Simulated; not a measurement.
C2H3BrClF: molecular dynamics (part 1 of 3)

The run: molecular dynamics of C2H3BrClF, SMILES FC(Cl)CBr. Method and program: RKS r2SCAN/def2-SVP.

The geometry comes from this level: PBE0-D4/def2-TZVP.

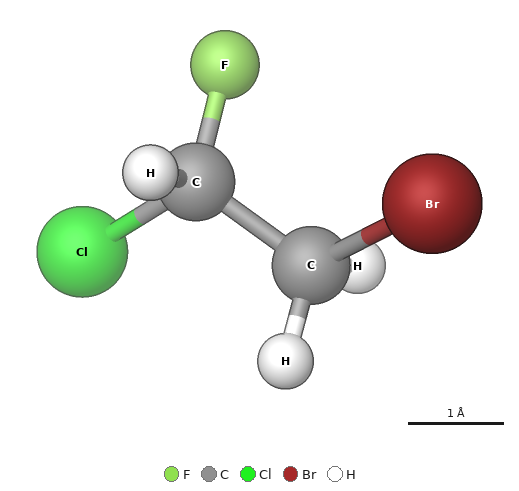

**Figure 1.** The starting structure (ball-and-stick view, seen at a tilt). Bond lengths as drawn: Br–C 1.94 Å, C–C 1.50 Å, C–Cl 1.78 Å, C–F 1.35 Å and C–H 1.09 Å.

Summary

| quantity | value |
| --- | --- |
| outcome | finished |
| mean temperature over the second half | 484 K |
| trajectory | 50 steps, 100 fs |
| ensemble | nvt_langevin |
| temperature in the input | 700 K |
| time step | 2 fs |
| potential energy (last step) | −87388.9952 eV |
| SCF solution under orbital rotations (last step) | stable |
| largest force (length of the vector) (last step) | 1.582 eV/Å |
| dipole moment (last step) | 1.77 D |
| hardware | 4 threads of Arm Neoverse V2, 23 GiB of memory available, shared host |
| wall time | 96 s (CPU time 6.1 min) |
| peak memory | 0.45 GiB |

Remarks

So short a trajectory is not equilibrated. The logged temperature at the start can lie below the typed one, since it is counted over all degrees of freedom. The temperature stays far from the 700 K of the thermostat over the second half: the run isn't equilibrated.

The input
```yaml
crystal:
  periodic: [false, false, false]
  atoms:
    - {symbol: F, position_ang: [-0.509650, 0.152267, 1.649604]}
    - {symbol: C, position_ang: [0.384529, 0.042397, 0.640092]}
    - {symbol: Cl, position_ang: [1.371171, -1.418187, 0.903046]}
    - {symbol: C, position_ang: [-0.314236, -0.094099, -0.683709]}
    - {symbol: Br, position_ang: [-1.271932, 1.532913, -1.114814]}
    - {symbol: H, position_ang: [1.062442, 0.895347, 0.677150]}
    - {symbol: H, position_ang: [0.407775, -0.262191, -1.477993]}
    - {symbol: H, position_ang: [-1.037902, -0.905548, -0.649276]}
basis:
  gaussian: {orbitals: def2-SVP}
hamiltonian: {xc: {name: r2SCAN}}
md: {timestep: 2 fs, n_steps: 50, ensemble: nvt_langevin, temperature: 700, initial_velocities: maxwell_boltzmann, friction: 0.01, seed: 579}
```

Launch command:
```bash
dft run in.yaml --threads 4 --pin off --events-out ev --progress --plain --max-ram 10444MiB
```

What the program printed
```
Functional definition: r2SCAN
  name "r2SCAN"
  cite "Furness, Kaplan, Ning, Perdew & Sun, J. Phys. Chem. Lett. 11, 8208 (2020) doi:10.1021/acs.jpclett.0c02405"
  cite "Furness, Kaplan, Ning, Perdew & Sun, J. Phys. Chem. Lett. 11, 9248 (2020) doi:10.1021/acs.jpclett.0c03077"
  parent r2scan
  parameter k0 = 0.174
  parameter k1 = 0.065
  parameter a1 = 4.9479
  exchange = r2scan_x(k0 = k0, k1 = k1, a1 = a1)
  correlation = r2scan_c
1178 factors; their error is unknown
mean field evaluation 1: about -87385.8694 eV, gradient 3.8e1 eV
mean field evaluation 2: about -87381.4398 eV, gradient 5.5e1 eV
mean field evaluation 4: about -87389.2829 eV, gradient 2.5e0 eV
mean field evaluation 8: about -87389.3000 eV, gradient 6.9e-2 eV
mean field evaluation 16: about -87389.1979 eV, gradient 1.1e-4 eV
mean field -87389.19790373 eV, -3211.4937884364 hartree, gradient 2.1e-5 eV, S^2 0.000000; 0 other end points of the search recorded, 0 dependent functions left out
the calculation of the forces begins
reference -87389.19791040 eV, -3211.4937886813 hartree; 38, 38 occupied and 69, 69 virtual orbitals, 1178 factors
md step     0: t =     0.00 fs  T =   612.5 K  F+E_penalty+E_count = -87389.19790373 eV  E_kin = 0.633374 eV  (28 SCF iters)
these checks for a lower state are left out or cut short: starts, cluster_reference, orbital_swaps, neighbouring_geometries, increment
1178 factors; their error is unknown
mean field -87389.06545900 eV, -3211.4889211823 hartree, gradient 1.2e-5 eV, S^2 0.000000; 0 other end points of the search recorded, 0 dependent functions left out
the calculation of the forces begins
reference -87389.06546571 eV, -3211.4889214288 hartree; 38, 38 occupied and 69, 69 virtual orbitals, 1178 factors
md step     1: t =     2.00 fs  T =   558.3 K  F+E_penalty+E_count = -87389.06545900 eV  E_kin = 0.577345 eV  (31 SCF iters)
[... from here on the SCF iterations and repeated set-up lines of each step are left out, up to the last step ...]
md step     2: t =     4.00 fs  T =   526.1 K  F+E_penalty+E_count = -87389.05780144 eV  E_kin = 0.543983 eV  (31 SCF iters)
md step     3: t =     6.00 fs  T =   542.9 K  F+E_penalty+E_count = -87389.06910012 eV  E_kin = 0.561379 eV  (31 SCF iters)
md step     4: t =     8.00 fs  T =   493.8 K  F+E_penalty+E_count = -87388.91037531 eV  E_kin = 0.510661 eV  (30 SCF iters)
md step     5: t =    10.00 fs  T =   621.9 K  F+E_penalty+E_count = -87389.02015966 eV  E_kin = 0.643124 eV  (31 SCF iters)
md step     6: t =    12.00 fs  T =   559.3 K  F+E_penalty+E_count = -87388.86090470 eV  E_kin = 0.578319 eV  (32 SCF iters)
md step     7: t =    14.00 fs  T =   501.5 K  F+E_penalty+E_count = -87388.84613044 eV  E_kin = 0.518581 eV  (31 SCF iters)
md step     8: t =    16.00 fs  T =   586.6 K  F+E_penalty+E_count = -87388.96238984 eV  E_kin = 0.606552 eV  (32 SCF iters)
md step     9: t =    18.00 fs  T =   478.3 K  F+E_penalty+E_count = -87388.73938335 eV  E_kin = 0.494621 eV  (32 SCF iters)
md step    10: t =    20.00 fs  T =   563.5 K  F+E_penalty+E_count = -87388.93313711 eV  E_kin = 0.582684 eV  (31 SCF iters)
md step    11: t =    22.00 fs  T =   526.4 K  F+E_penalty+E_count = -87388.83300912 eV  E_kin = 0.544387 eV  (31 SCF iters)
md step    12: t =    24.00 fs  T =   554.6 K  F+E_penalty+E_count = -87388.83256235 eV  E_kin = 0.573467 eV  (32 SCF iters)
md step    13: t =    26.00 fs  T =   640.8 K  F+E_penalty+E_count = -87388.93361483 eV  E_kin = 0.662629 eV  (31 SCF iters)
md step    14: t =    28.00 fs  T =   557.2 K  F+E_penalty+E_count = -87388.72065511 eV  E_kin = 0.576222 eV  (31 SCF iters)
md step    15: t =    30.00 fs  T =   562.7 K  F+E_penalty+E_count = -87388.77014675 eV  E_kin = 0.581864 eV  (31 SCF iters)
md step    16: t =    32.00 fs  T =   381.9 K  F+E_penalty+E_count = -87388.55178398 eV  E_kin = 0.394869 eV  (32 SCF iters)
md step    17: t =    34.00 fs  T =   308.4 K  F+E_penalty+E_count = -87388.51488592 eV  E_kin = 0.318871 eV  (29 SCF iters)
md step    18: t =    36.00 fs  T =   428.3 K  F+E_penalty+E_count = -87388.63120607 eV  E_kin = 0.442866 eV  (32 SCF iters)
md step    19: t =    38.00 fs  T =   329.0 K  F+E_penalty+E_count = -87388.44006466 eV  E_kin = 0.340161 eV  (32 SCF iters)
md step    20: t =    40.00 fs  T =   461.0 K  F+E_penalty+E_count = -87388.68494120 eV  E_kin = 0.476672 eV  (32 SCF iters)
md step    21: t =    42.00 fs  T =   360.2 K  F+E_penalty+E_count = -87388.51471864 eV  E_kin = 0.372498 eV  (32 SCF iters)
md step    22: t =    44.00 fs  T =   379.4 K  F+E_penalty+E_count = -87388.50725269 eV  E_kin = 0.392289 eV  (30 SCF iters)
md step    23: t =    46.00 fs  T =   438.9 K  F+E_penalty+E_count = -87388.64947408 eV  E_kin = 0.453854 eV  (32 SCF iters)
md step    24: t =    48.00 fs  T =   405.8 K  F+E_penalty+E_count = -87388.54404207 eV  E_kin = 0.419658 eV  (32 SCF iters)
md step    25: t =    50.00 fs  T =   449.3 K  F+E_penalty+E_count = -87388.73526733 eV  E_kin = 0.464575 eV  (32 SCF iters)
md step    26: t =    52.00 fs  T =   394.4 K  F+E_penalty+E_count = -87388.68215587 eV  E_kin = 0.407832 eV  (32 SCF iters)
md step    27: t =    54.00 fs  T =   398.5 K  F+E_penalty+E_count = -87388.64263365 eV  E_kin = 0.412069 eV  (31 SCF iters)
md step    28: t =    56.00 fs  T =   457.7 K  F+E_penalty+E_count = -87388.75194873 eV  E_kin = 0.473270 eV  (31 SCF iters)
md step    29: t =    58.00 fs  T =   345.0 K  F+E_penalty+E_count = -87388.59771592 eV  E_kin = 0.356719 eV  (31 SCF iters)
md step    30: t =    60.00 fs  T =   301.4 K  F+E_penalty+E_count = -87388.69404966 eV  E_kin = 0.311669 eV  (32 SCF iters)
md step    31: t =    62.00 fs  T =   281.0 K  F+E_penalty+E_count = -87388.68169041 eV  E_kin = 0.290581 eV  (32 SCF iters)
md step    32: t =    64.00 fs  T =   303.5 K  F+E_penalty+E_count = -87388.66134606 eV  E_kin = 0.313893 eV  (32 SCF iters)
md step    33: t =    66.00 fs  T =   445.9 K  F+E_penalty+E_count = -87388.81013499 eV  E_kin = 0.461091 eV  (32 SCF iters)
md step    34: t =    68.00 fs  T =   476.6 K  F+E_penalty+E_count = -87388.78399591 eV  E_kin = 0.492862 eV  (32 SCF iters)
md step    35: t =    70.00 fs  T =   485.0 K  F+E_penalty+E_count = -87388.85329374 eV  E_kin = 0.501479 eV  (31 SCF iters)
md step    36: t =    72.00 fs  T =   600.1 K  F+E_penalty+E_count = -87388.89767415 eV  E_kin = 0.620574 eV  (29 SCF iters)
md step    37: t =    74.00 fs  T =   541.9 K  F+E_penalty+E_count = -87388.84265373 eV  E_kin = 0.560363 eV  (32 SCF iters)
md step    38: t =    76.00 fs  T =   570.3 K  F+E_penalty+E_count = -87388.88873207 eV  E_kin = 0.589737 eV  (31 SCF iters)
md step    39: t =    78.00 fs  T =   581.2 K  F+E_penalty+E_count = -87388.84086433 eV  E_kin = 0.601033 eV  (32 SCF iters)
md step    40: t =    80.00 fs  T =   509.2 K  F+E_penalty+E_count = -87388.78437426 eV  E_kin = 0.526547 eV  (31 SCF iters)
md step    41: t =    82.00 fs  T =   471.3 K  F+E_penalty+E_count = -87388.80996303 eV  E_kin = 0.487325 eV  (31 SCF iters)
md step    42: t =    84.00 fs  T =   475.5 K  F+E_penalty+E_count = -87388.73142744 eV  E_kin = 0.491660 eV  (32 SCF iters)
md step    43: t =    86.00 fs  T =   633.8 K  F+E_penalty+E_count = -87388.81145301 eV  E_kin = 0.655384 eV  (31 SCF iters)
md step    44: t =    88.00 fs  T =   620.0 K  F+E_penalty+E_count = -87388.81196586 eV  E_kin = 0.641105 eV  (31 SCF iters)
md step    45: t =    90.00 fs  T =   532.7 K  F+E_penalty+E_count = -87388.77629113 eV  E_kin = 0.550876 eV  (30 SCF iters)
md step    46: t =    92.00 fs  T =   550.4 K  F+E_penalty+E_count = -87388.81508069 eV  E_kin = 0.569177 eV  (31 SCF iters)
md step    47: t =    94.00 fs  T =   533.3 K  F+E_penalty+E_count = -87388.81687866 eV  E_kin = 0.551478 eV  (31 SCF iters)
md step    48: t =    96.00 fs  T =   557.2 K  F+E_penalty+E_count = -87388.93915678 eV  E_kin = 0.576186 eV  (32 SCF iters)
md step    49: t =    98.00 fs  T =   505.8 K  F+E_penalty+E_count = -87388.97905853 eV  E_kin = 0.523039 eV  (30 SCF iters)
these checks for a lower state are left out or cut short: starts, cluster_reference, orbital_swaps, neighbouring_geometries, increment
1178 factors; their error is unknown
mean field -87388.99516583 eV, -3211.4863379557 hartree, gradient 1.1e-5 eV, S^2 0.000000; 0 other end points of the search recorded, 0 dependent functions left out
the calculation of the forces begins
reference -87388.99517253 eV, -3211.4863382020 hartree; 38, 38 occupied and 69, 69 virtual orbitals, 1178 factors
1178 factors; their error is unknown
mean field evaluation 416: about -87389.0974 eV, gradient 1.8e-1 eV
mean field -87388.99516583 eV, -3211.4863379557 hartree, gradient 1.4e-5 eV, S^2 0.000000; 1 other end points of the search recorded, 0 dependent functions left out
the calculation of the forces begins
reference -87388.99517253 eV, -3211.4863382020 hartree; 38, 38 occupied and 69, 69 virtual orbitals, 1178 factors
md step    50: t =   100.00 fs  T =   553.7 K  F+E_penalty+E_count = -87388.99516583 eV  E_kin = 0.572567 eV  (29 SCF iters)
```

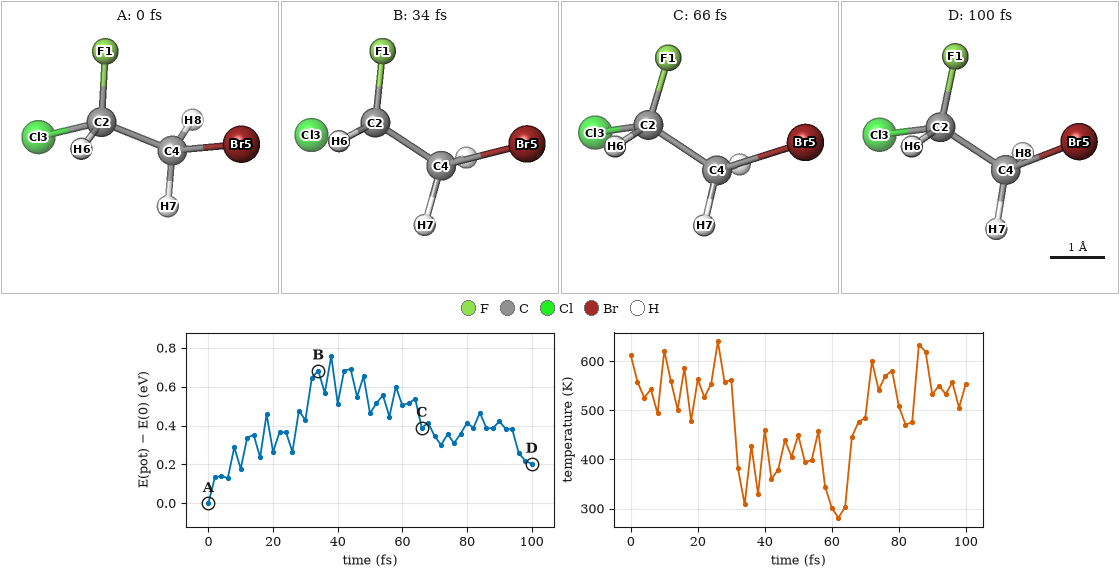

**Figure 2.** Frames of the molecular dynamics (ball-and-stick, seen at a tilt) above the curves, on which the letters mark them. The trajectory kept here has 51 frames over 100 fs. The temperature starts at 612 K, ranges from 281 to 641 K and averages 484 K over the second half. The potential energy ends 0.203 eV above its first value. After an unweighted best fit of the last frame on the first, the root-mean-square displacement is 0.19 Å, and Br5 has moved furthest (0.31 Å).

```
Total energy: -87388.99517253 eV, -3211.4863382020 hartree
Atom 0 at    -0.971890     0.105237     1.257373 Å, force     0.759844    -0.559732    -0.657617 eV/Å
Atom 1 at     0.222490     0.018696     0.564420 Å, force     0.210652     0.899805     1.284452 eV/Å
Atom 2 at     1.087899    -1.492517     1.002236 Å, force    -0.072201    -0.008199     0.011776 eV/Å
Atom 3 at     0.037119     0.048934    -0.923431 Å, force     0.506312     0.208800     0.072947 eV/Å
Atom 4 at    -1.275153     1.393426    -1.321694 Å, force    -0.028091     0.565411    -0.587430 eV/Å
Atom 5 at     0.839613     0.859265     0.944024 Å, force    -0.025353    -0.240735    -0.174923 eV/Å
Atom 6 at     0.996333     0.139778    -1.506107 Å, force    -0.724799     0.312462     0.614284 eV/Å
Atom 7 at    -0.403482    -0.881689    -1.185890 Å, force    -0.626364    -1.177813    -0.563490 eV/Å
Dipole moment:     0.312609     0.012628    -0.195986 e Å
```

Trajectory as extended XYZ (Å, eV, eV/Å), 51 frames, from step=0 to step=50
```
8
Properties=species:S:1:pos:R:3:forces:R:3 step=0 time_fs=0.0 energy=-87389.19790 temperature=612.5
F    -0.5097    0.1523    1.6496   -0.1337   0.0568   0.0418
C     0.3845    0.0424    0.6401   -0.2756  -0.0217   0.1342
Cl    1.3712   -1.4182    0.9030    0.2641  -0.3854   0.0328
C    -0.3142   -0.0941   -0.6837    0.0410   0.1972   0.1032
Br   -1.2719    1.5329   -1.1148   -0.1601   0.2268  -0.0590
H     1.0624    0.8953    0.6772    0.2423   0.3130  -0.0261
H     0.4078   -0.2622   -1.4780    0.2326  -0.0878  -0.2603
H    -1.0379   -0.9055   -0.6493   -0.2108  -0.2991   0.0334
8
Properties=species:S:1:pos:R:3:forces:R:3 step=1 time_fs=2.0 energy=-87389.06546 temperature=558.3
F    -0.5101    0.1543    1.6521    0.2493   0.1441  -0.1306
C     0.4082    0.0431    0.6467   -1.6404  -1.1307   0.3336
Cl    1.3760   -1.4217    0.9167    0.2438  -0.5793   0.0021
C    -0.3053   -0.0735   -0.6727    0.3147  -1.3849  -1.2994
Br   -1.2796    1.5326   -1.1236   -0.1644   0.2449   0.0614
H     1.1083    0.8296    0.7022    0.9022   1.5469   0.0314
H     0.4714   -0.2136   -1.4989   -0.9690   0.0038   0.9291
H    -1.0457   -0.9550   -0.6698    1.0638   1.1551   0.0723
8
Properties=species:S:1:pos:R:3:forces:R:3 step=2 time_fs=4.0 energy=-87389.05780 temperature=526.1
F    -0.5118    0.1573    1.6549    0.5806   0.1430  -0.2971
C     0.4278    0.0413    0.6559   -0.9192   0.1236   0.5837
Cl    1.3819   -1.4271    0.9286    0.1735  -0.6928  -0.0234
C    -0.2921   -0.0546   -0.6678    0.5019  -1.4559  -1.2838
Br   -1.2867    1.5318   -1.1321   -0.1588   0.2753   0.1480
H     1.1874    0.8310    0.7356   -0.3893   0.4415  -0.1017
H     0.4952   -0.1644   -1.4835   -0.9292  -0.1009   0.8093
H    -1.0193   -0.9534   -0.6924    1.1406   1.2662   0.1650
8
Properties=species:S:1:pos:R:3:forces:R:3 step=3 time_fs=6.0 energy=-87389.06910 temperature=542.9
F    -0.5143    0.1603    1.6580    0.7996   0.0620  -0.3924
C     0.4447    0.0380    0.6687   -0.4644   1.1522   0.6257
Cl    1.3886   -1.4345    0.9396    0.0852  -0.6577  -0.0590
C    -0.2790   -0.0353   -0.6677    0.5583  -0.1112   0.2688
Br   -1.2932    1.5302   -1.1395   -0.1961   0.3637   0.2068
H     1.2375    0.8517    0.7710   -1.2650  -0.4436  -0.2415
H     0.4658   -0.1186   -1.4384    0.5477  -0.2410  -0.6468
H    -0.9486   -0.8987   -0.7205   -0.0652  -0.1245   0.2383
8
Properties=species:S:1:pos:R:3:forces:R:3 step=4 time_fs=8.0 energy=-87388.91038 temperature=493.8
F    -0.5172    0.1629    1.6608    0.9204  -0.0330  -0.3937
C     0.4607    0.0358    0.6830   -1.1624   0.9990   0.3949
Cl    1.3955   -1.4430    0.9515    0.0109  -0.5087  -0.0958
C    -0.2655   -0.0134   -0.6642    1.2690   1.7394   1.5321
Br   -1.2994    1.5292   -1.1460   -0.2433   0.4515   0.2762
H     1.2251    0.8487    0.7907   -0.7940  -0.1644  -0.1523
H     0.4491   -0.0769   -1.4145    1.7485  -0.2459  -1.7228
H    -0.8746   -0.8400   -0.7459   -1.7491  -2.2379   0.1616
```
